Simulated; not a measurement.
# Atoms in WB

WB (space group I4₁/amd, No. 141); a = 3.130 Å and c = 16.900 Å. Cell and atoms were relaxed with r²SCAN.

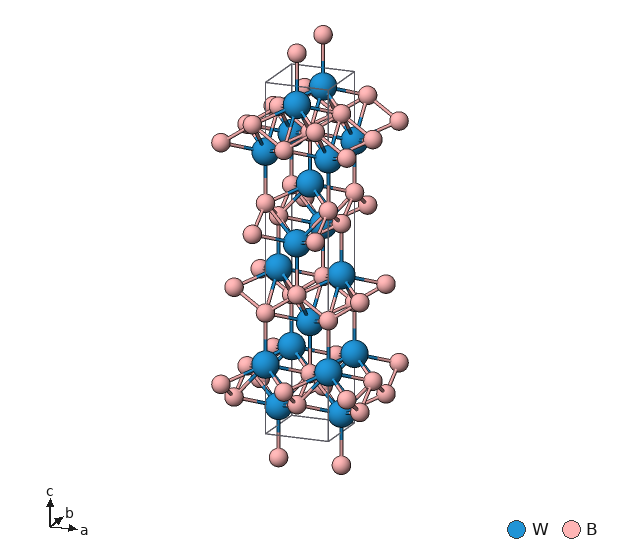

Thin lines mark the conventional cell. Atoms beyond the cell are drawn where they complete the neighbours of those inside.

Each W has seven B neighbours, six at 2.32–2.34 Å and one at 2.48 Å. Each B is bound to two B and seven W. Taken together, the bonds run through the whole crystal in three dimensions.

With 8 formula units in a cell of 165.5 Å³ the density is 15.62 g/cm³. The run says nothing on whether this crystal structure is the stable one.

Measured cost: 2.2 min on 4 threads of Intel Xeon Platinum 8375C at 2.90GHz (Ice Lake), shared host (cell relaxation, r2SCAN, BW, 8 atoms, k-mesh 17×17×17, cutoff 500 eV).
